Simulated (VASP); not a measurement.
# CuTe under strain, part 3 of 4

Aim: follow the pressure of CuTe through compression, expansion and shear. All runs use r2SCAN. Left out of this account: 1 further run (fields: a reference on another mesh). The start is a cell from a database of measured crystal structures.

VASP 6.6.1; r2SCAN, no spin polarisation; plane waves and PAW (Cu, Te).

Still holding for the runs below: This run has no spin polarisation, although Cu can carry a moment. The k-mesh is coarse for a metal. Spin-orbit coupling is off here; with elements this heavy it splits and shifts levels by tenths of an eV or more.

So far, pressure (GPa): step 2 (bands, cell as listed) -0.412; step 3 (cell volume +4.0 %) -2.86; step 4 (cell volume +8.0 %) -4.95.

## 5. Bands, sheared, principal strains -1.1, -0.2, +1.3 %

The cell is sheared at fixed volume, which lowers its symmetry.

The input, INCAR:

```
SYSTEM = CuTe
PREC = Accurate
ENCUT = 400
EDIFF = 1E-06
NELM = 100
ISMEAR = -1
SIGMA = 0.05
LREAL = .FALSE.
ALGO = Normal
METAGGA = R2SCAN
LASPH = .TRUE.
NBANDS = 31
LORBIT = 11
LWAVE = .FALSE.
LCHARG = .FALSE.
KPAR = 4
```

The input, POSCAR:

```
CuTe
1.0
    3.1603570000      0.0162690000      0.0167670000
    0.0211010000      4.0609620000      0.0295580000
    0.0369670000      0.0502450000      6.9980320000
Cu Te
2 2
Direct
    0.0000000000      0.5000000000      0.4527000000
    0.5000000000      0.0000000000      0.5473000000
    0.0000000000      0.0000000000      0.2213000000
    0.5000000000      0.5000000000      0.7787000000
```

The input, KPOINTS:

```
Automatic mesh
0
Gamma
10 7 5
0 0 0
```

The input, KPOINTS_OPT:

```
Line mode
16
Line-mode
Reciprocal
  0.00000000  -0.50000000   0.00000000 X
  0.00000000   0.00000000   0.00000000 GAMMA

  0.00000000   0.00000000   0.00000000 GAMMA
 -0.50000000   0.00000000   0.00000000 Y

 -0.50000000  -0.50000000   0.00000000 L
  0.00000000   0.00000000   0.00000000 GAMMA

  0.00000000   0.00000000   0.00000000 GAMMA
  0.00000000   0.00000000  -0.50000000 Z

  0.00000000  -0.50000000  -0.50000000 N
  0.00000000   0.00000000   0.00000000 GAMMA

  0.00000000   0.00000000   0.00000000 GAMMA
 -0.50000000   0.00000000  -0.50000000 M

 -0.50000000  -0.50000000  -0.50000000 R
  0.00000000   0.00000000   0.00000000 GAMMA
```

The projector-augmented-wave data sets are Cu and Te (PBE family, release 64).

Run with:

```bash
$ mpirun -np 4 vasp_std
```

What it wrote:

```text
[... set-up lines as in an earlier step ...]
 entering main loop
       N       E                     dE             d eps       ncg     rms          rms(c)
DAV:   1     0.166917787473E+03    0.16692E+03   -0.11846E+04 10920   0.106E+03
DAV:   2    -0.596984832832E+02   -0.22662E+03   -0.20821E+03 11444   0.252E+02
DAV:   3    -0.787521822850E+02   -0.19054E+02   -0.18176E+02 13712   0.895E+01
DAV:   4    -0.793785824448E+02   -0.62640E+00   -0.62480E+00 14260   0.155E+01
DAV:   5    -0.794023436557E+02   -0.23761E-01   -0.23758E-01 15694   0.288E+00    0.141E+01
DAV:   6    -0.749315258015E+02    0.44708E+01   -0.24014E+01 13674   0.114E+02    0.110E+01
DAV:   7    -0.727091356483E+02    0.22224E+01   -0.53061E+00 14316   0.607E+01    0.441E+00
DAV:   8    -0.728600532529E+02   -0.15092E+00   -0.10078E+00 15641   0.238E+01    0.285E+00
DAV:   9    -0.727402326200E+02    0.11982E+00   -0.43022E-01 15120   0.170E+01    0.750E-01
DAV:  10    -0.727474488960E+02   -0.72163E-02   -0.48100E-02 16671   0.531E+00    0.534E-01
DAV:  11    -0.727433308891E+02    0.41180E-02   -0.11632E-02 16447   0.251E+00    0.240E-01
DAV:  12    -0.727438259207E+02   -0.49503E-03   -0.12895E-03 17432   0.532E-01    0.140E-01
DAV:  13    -0.727433580137E+02    0.46791E-03   -0.91936E-04 14581   0.871E-01    0.200E-02
DAV:  14    -0.727433798206E+02   -0.21807E-04   -0.11515E-04 13119   0.580E-02    0.185E-02
DAV:  15    -0.727433788944E+02    0.92624E-06   -0.29615E-06 14657   0.190E-02
   1 F= -.72743379E+02 E0= -.72733481E+02  d E =-.197958E-01
 Start KPOINTS_OPT (optional k-point list driver)
k-point batch [1-112\112]
       N       E                     dE             ncg
DAV:   1     0.401791139422E+05   -0.14261E+05     6944
DAV:   2     0.146818409476E+05   -0.25497E+05     7175
DAV:   3     0.122799148114E+05   -0.24019E+04     8653
DAV:   4     0.121966059921E+05   -0.83309E+02     8946
DAV:   5     0.121932384147E+05   -0.33676E+01     9862
DAV:   6     0.121931585027E+05   -0.79912E-01     9471
DAV:   7     0.121931566855E+05   -0.18172E-02     9981
DAV:   8     0.121931566736E+05   -0.11838E-04     7000
DAV:   9     0.121931566725E+05   -0.10816E-05     5481
DAV:  10     0.121931566722E+05   -0.37339E-06     5579
```

Run time: 6 min. Hardware: 4 MPI ranks of Intel Xeon Platinum 8375C at 2.90GHz (Ice Lake), shared host; peak memory 2.1 GiB; 23 min of CPU time.

From OUTCAR (step 5):

```text
   k-points           NKPTS =    176   k-points in BZ     NKDIM =    176   number of bands    NBANDS=     31

   ENCUT  =  400.0 eV  29.40 Ry    5.42 a.u.   5.15  6.62 11.41*2*pi/ulx,y,z

   NELECT =      34.0000    total number of electrons

 E-fermi :   6.3438

 k-point     1 :       0.0000    0.0000    0.0000
  band No.  band energies     occupation
    ...
     11       3.7804      2.00000
     12       3.9639      2.00000
     13       4.1212      2.00000
     14       4.4724      2.00000
     15       5.3749      2.00000
     16       6.6257      0.00709
     17       8.3061      0.00000
     18       8.3592      0.00000
     19       9.2518      0.00000
     20       9.7561      0.00000
    ...

  Total        0.5748013     -0.5613163     -0.6869225     -0.1046755     -0.4524815     -0.1592117
  in kB       10.2549517    -10.0143690    -12.2552915     -1.8675020     -8.0726606     -2.8404741
  external PRESSURE =      -4.0049029 kB  Pullay stress =       0.0000000 kB

 POSITION                                       TOTAL-FORCE (eV/Angst)
 -----------------------------------------------------------------------------------
      0.02729      2.05323      3.18279        -0.001979     -0.064587      0.124180
      1.60041      0.03563      3.83841         0.001979      0.064587     -0.124180
      0.00818      0.01112      1.54866         0.030563      0.094727      0.358590
      1.61952      2.07774      5.47253        -0.030563     -0.094727     -0.358590
 -----------------------------------------------------------------------------------
    total drift:                                0.000000      0.000000     -0.000000

  FREE ENERGIE OF THE ION-ELECTRON SYSTEM (eV)
  ---------------------------------------------------
  free  energy   TOTEN  =       -72.7433788944 eV

  energy  without entropy=      -72.7235830993  energy(sigma->0) =      -72.73348100

[... 1 part as in an earlier step ...]

[... 14 further parts left out ...]
```

The path and its labels are those of the sheared lattice, so a letter need not mean the same point as in the unstrained cell.

This step gave:

| Item | Value |
| --- | --- |
| SCF cycles | 15 |
| irreducible k-points | 176 |
| symmetry operations | 2 |
| free energy (TOTEN) | -72.7434 eV |
| energy at zero smearing | -72.7335 eV |
| Fermi energy | 6.344 eV |
| pressure | -0.4005 GPa |

The electronic bands at the labelled points (eV, zero at the Fermi level; # counts the bands kept):

| point | #11 | #12 | #13 | #14 | #15 | #16 | #17 | #18 |
| --- | --- | --- | --- | --- | --- | --- | --- | --- |
| X | -2.36 | -2.35 | -2.20 | -2.16 | 3.14 | 3.15 | 4.36 | 4.61 |
| Γ | -2.22 | -1.87 | -0.97 | 0.28 | 1.96 | 2.02 | 2.91 | 3.41 |
| Y | -2.39 | -2.38 | -1.38 | -1.33 | 0.53 | 0.55 | 3.35 | 3.56 |
| jump to L | -2.17 | -2.15 | -1.77 | -1.75 | -1.66 | -1.60 | 2.48 | 2.56 |
| Γ | -2.22 | -1.87 | -0.97 | 0.28 | 1.96 | 2.02 | 2.91 | 3.41 |
| Z | -2.09 | -2.02 | -1.87 | -0.39 | 2.31 | 2.92 | 3.00 | 3.53 |
| jump to N | -2.36 | -2.35 | -1.81 | -1.70 | 1.88 | 2.06 | 3.14 | 3.19 |
| Γ | -2.22 | -1.87 | -0.97 | 0.28 | 1.96 | 2.02 | 2.91 | 3.41 |
| M | -2.29 | -2.29 | -0.71 | -0.61 | 0.53 | 0.58 | 1.74 | 1.90 |
| jump to R | -2.24 | -2.22 | -1.93 | -1.91 | -1.52 | -1.49 | 3.66 | 3.82 |
| Γ | -2.22 | -1.87 | -0.97 | 0.28 | 1.96 | 2.02 | 2.91 | 3.41 |

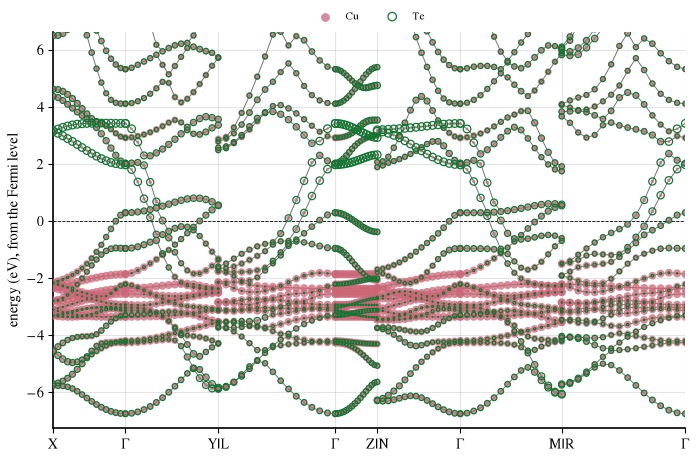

Electronic bands along the path; dots are coloured as in the legend, and their area grows with the weight.

Force by atom:

| atom | x (eV/Å) | y (eV/Å) | z (eV/Å) | size |
| --- | --- | --- | --- | --- |
| Cu1 | -0.002 | -0.065 | 0.124 | 0.140 |
| Cu2 | 0.002 | 0.065 | -0.124 | 0.140 |
| Te3 | 0.031 | 0.095 | 0.359 | 0.372 |
| Te4 | -0.031 | -0.095 | -0.359 | 0.372 |

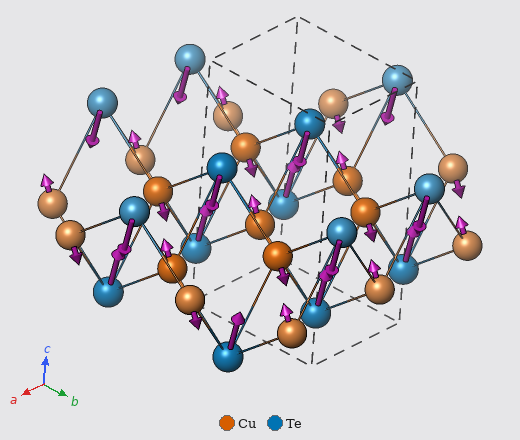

Force as arrows, the longest 0.372 eV/Å. 2×1×1 cells are drawn. Some periodic images of atoms are drawn too.

 The pressure is -0.40 GPa, and the symmetry operations fall from 8 to 2.

## 6. Bands, volume times 0.96

The cell is compressed evenly, with fractional positions held.

INCAR is that of step 5.

The input, POSCAR:

```
CuTe
1.0
    3.1123596378      0.0000000000      0.0000000000
    0.0000000000      4.0366959233      0.0000000000
    0.0000000000      0.0000000000      6.8619884756
Cu Te
2 2
Direct
    0.0000000000      0.5000000000      0.4527000000
    0.5000000000      0.0000000000      0.5473000000
    0.0000000000      0.0000000000      0.2213000000
    0.5000000000      0.5000000000      0.7787000000
```

KPOINTS is that of step 5.

The input, KPOINTS_OPT:

```
Line mode
16
Line-mode
Reciprocal
  0.00000000   0.00000000   0.00000000 GAMMA
  0.50000000   0.00000000   0.00000000 X

  0.50000000   0.00000000   0.00000000 X
  0.50000000   0.50000000   0.00000000 S

  0.50000000   0.50000000   0.00000000 S
  0.00000000   0.50000000   0.00000000 Y

  0.00000000   0.50000000   0.00000000 Y
  0.00000000   0.00000000   0.00000000 GAMMA

  0.00000000   0.00000000   0.00000000 GAMMA
  0.00000000   0.00000000   0.50000000 Z

  0.00000000   0.00000000   0.50000000 Z
  0.50000000   0.00000000   0.50000000 U

  0.50000000   0.00000000   0.50000000 U
  0.50000000   0.50000000   0.50000000 R

  0.50000000   0.50000000   0.50000000 R
  0.00000000   0.50000000   0.50000000 T

  0.00000000   0.50000000   0.50000000 T
  0.00000000   0.00000000   0.50000000 Z

  0.00000000   0.50000000   0.00000000 Y
  0.00000000   0.50000000   0.50000000 T

  0.50000000   0.00000000   0.50000000 U
  0.50000000   0.00000000   0.00000000 X

  0.50000000   0.50000000   0.00000000 S
  0.50000000   0.50000000   0.50000000 R
```

Run with:

```bash
$ mpirun -np 4 vasp_std
```

What it wrote:

```text
[... set-up lines as in an earlier step ...]
 entering main loop
       N       E                     dE             d eps       ncg     rms          rms(c)
DAV:   1     0.168474605258E+03    0.16847E+03   -0.11875E+04  4472   0.107E+03
DAV:   2    -0.591409972337E+02   -0.22762E+03   -0.20938E+03  4695   0.255E+02
DAV:   3    -0.786627104066E+02   -0.19522E+02   -0.18578E+02  5636   0.908E+01
DAV:   4    -0.792872466257E+02   -0.62454E+00   -0.62281E+00  5864   0.156E+01
DAV:   5    -0.793113521805E+02   -0.24106E-01   -0.24102E-01  6215   0.292E+00    0.146E+01
DAV:   6    -0.748261956603E+02    0.44852E+01   -0.23393E+01  5645   0.114E+02    0.111E+01
DAV:   7    -0.726792992608E+02    0.21469E+01   -0.52203E+00  5812   0.617E+01    0.466E+00
DAV:   8    -0.728261921929E+02   -0.14689E+00   -0.91113E-01  6564   0.224E+01    0.277E+00
DAV:   9    -0.727137450535E+02    0.11245E+00   -0.42291E-01  6026   0.173E+01    0.744E-01
DAV:  10    -0.727179222528E+02   -0.41772E-02   -0.46181E-02  6764   0.528E+00    0.456E-01
DAV:  11    -0.727155055898E+02    0.24167E-02   -0.90350E-03  7120   0.196E+00    0.296E-01
DAV:  12    -0.727164958564E+02   -0.99027E-03   -0.13973E-03  7027   0.909E-01    0.216E-01
DAV:  13    -0.727153940502E+02    0.11018E-02   -0.22263E-03  5894   0.137E+00    0.218E-02
DAV:  14    -0.727154387981E+02   -0.44748E-04   -0.24114E-04  5318   0.931E-02    0.202E-02
DAV:  15    -0.727154382594E+02    0.53878E-06   -0.74362E-06  7088   0.387E-02
   1 F= -.72715438E+02 E0= -.72706857E+02  d E =-.171618E-01
 Start KPOINTS_OPT (optional k-point list driver)
k-point batch [1-72\192]
       N       E                     dE             ncg
DAV:   1     0.246904789364E+05   -0.22505E+05     4471
DAV:   2     0.824229048905E+04   -0.16448E+05     4695
DAV:   3     0.669765623529E+04   -0.15446E+04     5483
DAV:   4     0.664504140559E+04   -0.52615E+02     5717
DAV:   5     0.664302108902E+04   -0.20203E+01     6404
DAV:   6     0.664298025129E+04   -0.40838E-01     5962
DAV:   7     0.664297918545E+04   -0.10658E-02     6444
DAV:   8     0.664297917937E+04   -0.60856E-05     4352
DAV:   9     0.664297917878E+04   -0.58614E-06     3471
[...]
k-point batch [145-192\192]
       N       E                     dE             ncg
DAV:   1     0.294340803469E+05   -0.31456E+05     2976
DAV:   2     0.184683668357E+05   -0.10966E+05     3165
DAV:   3     0.174732247730E+05   -0.99514E+03     3698
DAV:   4     0.174407972096E+05   -0.32428E+02     3873
DAV:   5     0.174396679365E+05   -0.11293E+01     4298
DAV:   6     0.174396461946E+05   -0.21742E-01     4028
DAV:   7     0.174396457276E+05   -0.46706E-03     4268
DAV:   8     0.174396457242E+05   -0.33269E-05     2886
DAV:   9     0.174396457239E+05   -0.38604E-06     2416
```

The job ended after 4.2 min (4 MPI ranks; peak memory 1.2 GiB; 17 min of CPU time).

From OUTCAR (step 6):

```text
   ENCUT  =  400.0 eV  29.40 Ry    5.42 a.u.   5.08  6.58 11.19*2*pi/ulx,y,z

   NELECT =      34.0000    total number of electrons

 E-fermi :   6.8760

 k-point     1 :       0.0000    0.0000    0.0000
  band No.  band energies     occupation
    ...
     11       4.1500      2.00000
     12       4.3405      2.00000
     13       4.4338      2.00000
     14       4.8861      2.00000
     15       5.8838      2.00000
     16       7.1501      0.00830
     17       8.9559      0.00000
     18       8.9563      0.00000
     19       9.6618      0.00000
     20      10.5443      0.00000
    ...

  Total        2.3233672      0.9995015      1.1982423      0.0000000      0.0000000      0.0000000
  in kB       43.1780121     18.5749751     22.2684222      0.0000000      0.0000000      0.0000000
  external PRESSURE =      28.0071365 kB  Pullay stress =       0.0000000 kB

 POSITION                                       TOTAL-FORCE (eV/Angst)
 -----------------------------------------------------------------------------------
      0.00000      2.01835      3.10642         0.000000      0.000000      0.110530
      1.55618      0.00000      3.75557         0.000000      0.000000     -0.110530
      0.00000      0.00000      1.51856         0.000000      0.000000     -0.032928
      1.55618      2.01835      5.34343         0.000000      0.000000      0.032928
 -----------------------------------------------------------------------------------
    total drift:                               -0.000000      0.000000      0.000000

  FREE ENERGIE OF THE ION-ELECTRON SYSTEM (eV)
  ---------------------------------------------------
  free  energy   TOTEN  =       -72.7154382594 eV

  energy  without entropy=      -72.6982764721  energy(sigma->0) =      -72.70685737

[... 4 parts as in an earlier step ...]

[... 12 further parts left out ...]
```

Numbers from this step:

| Quantity | Value |
| --- | --- |
| irreducible k-points | 72 |
| symmetry operations | 8 |
| free energy (TOTEN) | -72.7154 eV |
| energy at zero smearing | -72.7069 eV |
| Fermi energy | 6.876 eV |
| pressure | 2.801 GPa |

Electronic bands along the path, in eV, zero at the Fermi level; # counts the bands kept:

| point | #11 | #12 | #13 | #14 | #15 | #16 | #17 | #18 |
| --- | --- | --- | --- | --- | --- | --- | --- | --- |
| Γ | -2.44 | -1.99 | -0.99 | 0.27 | 2.08 | 2.08 | 2.79 | 3.67 |
| X | -2.52 | -2.52 | -1.43 | -1.43 | 0.53 | 0.53 | 3.58 | 3.58 |
| S | -2.27 | -2.27 | -1.86 | -1.86 | -1.74 | -1.74 | 2.49 | 2.49 |
| Y | -2.50 | -2.50 | -2.33 | -2.33 | 3.35 | 3.35 | 4.72 | 4.72 |
| Γ | -2.44 | -1.99 | -0.99 | 0.27 | 2.08 | 2.08 | 2.79 | 3.67 |
| Z | -2.24 | -2.18 | -1.99 | -0.47 | 2.46 | 2.90 | 3.12 | 3.40 |
| U | -2.42 | -2.42 | -0.66 | -0.66 | 0.55 | 0.55 | 1.83 | 1.83 |
| R | -2.35 | -2.35 | -2.07 | -2.07 | -1.58 | -1.58 | 3.86 | 3.86 |
| T | -2.50 | -2.50 | -1.86 | -1.86 | 2.00 | 2.00 | 3.37 | 3.37 |
| Z | -2.24 | -2.18 | -1.99 | -0.47 | 2.46 | 2.90 | 3.12 | 3.40 |
| jump to Y | -2.50 | -2.50 | -2.33 | -2.33 | 3.35 | 3.35 | 4.72 | 4.72 |
| T | -2.50 | -2.50 | -1.86 | -1.86 | 2.00 | 2.00 | 3.37 | 3.37 |
| jump to U | -2.42 | -2.42 | -0.66 | -0.66 | 0.55 | 0.55 | 1.83 | 1.83 |
| X | -2.52 | -2.52 | -1.43 | -1.43 | 0.53 | 0.53 | 3.58 | 3.58 |
| jump to S | -2.27 | -2.27 | -1.86 | -1.86 | -1.74 | -1.74 | 2.49 | 2.49 |
| R | -2.35 | -2.35 | -2.07 | -2.07 | -1.58 | -1.58 | 3.86 | 3.86 |

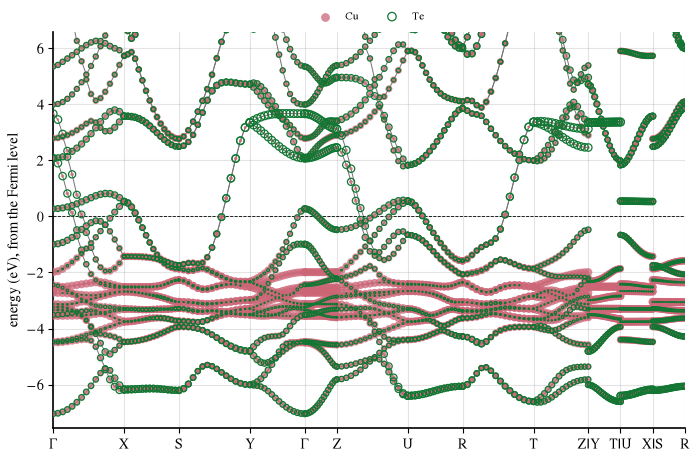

Electronic bands along the path; dots are coloured as in the legend, and their area grows with the weight.

Force by atom:

| atom | x (eV/Å) | y (eV/Å) | z (eV/Å) | size |
| --- | --- | --- | --- | --- |
| Cu1 | 0.000 | 0.000 | 0.111 | 0.111 |
| Cu2 | 0.000 | 0.000 | -0.111 | 0.111 |
| Te3 | 0.000 | 0.000 | -0.033 | 0.033 |
| Te4 | 0.000 | 0.000 | 0.033 | 0.033 |

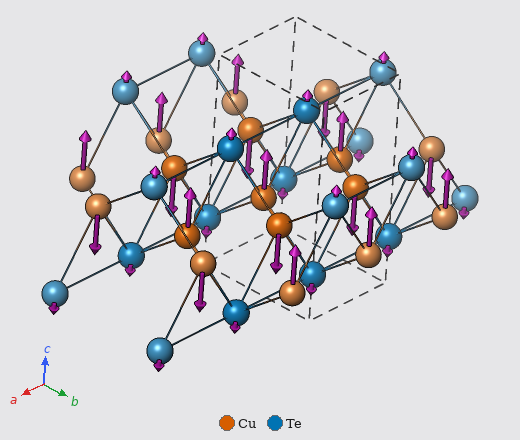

Force as arrows, the longest 0.111 eV/Å. 2×1×1 cells are drawn. Some periodic images of atoms are drawn too.

 The pressure is 2.80 GPa.

[end of part 3 of 4]

[Lines on the potential files, build, host, timing and source positions are cut from VASP's logs without a mark.]

[Logs are printed without paths, hosts, clocks, repeated set-up lines and the standing remarks that a program may print on its own settings, such as how far it seeks lower states.]

[Hosts, paths, dates, database ids (printed as entryN), source tags and the programs' standing remarks are cut or masked in the printed files.]

[A measured line is paired with the nearest computed mode of its activity, which favours agreement.]

[In band tables of VASP the shares of atoms and orbitals are scaled to a sum of 1 inside the atoms' spheres.]
